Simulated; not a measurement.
# Bands of GeS along high-symmetry lines

Four layers of GeS, with a = 3.646 Å and b = 4.299 Å in the plane. The plot shows bands calculated with the PBE functional (a plane-wave cutoff of 420 eV and 8 × 8 × 1 k-points). Dots are the computed points. Zero is the top of the valence band.

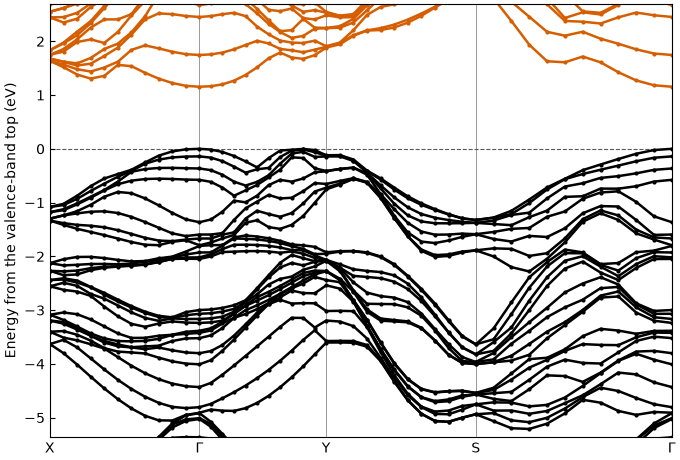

## Questions

1. Where on the path does the valence band peak?
2. Where is the bottom of the conduction band?
3. Is the gap on this path direct, and how large is it?

## Answers

1. At Γ. Another maximum, between Y and Γ (about 18 % of the way from Y), lies only 2 meV lower.
2. At Γ.
3. Direct, 1.15 eV.

Gaps from PBE tend to fall short of measured ones, often by a third or more. The run leaves out spin–orbit coupling, which splits some of these bands by up to a few tenths of an eV.

Measured cost: 1.9 min on 4 threads of Arm Neoverse V2, shared host (SCF and bands, PBE, GeS, 16 atoms, k-mesh 8×8×1, cutoff 420 eV).
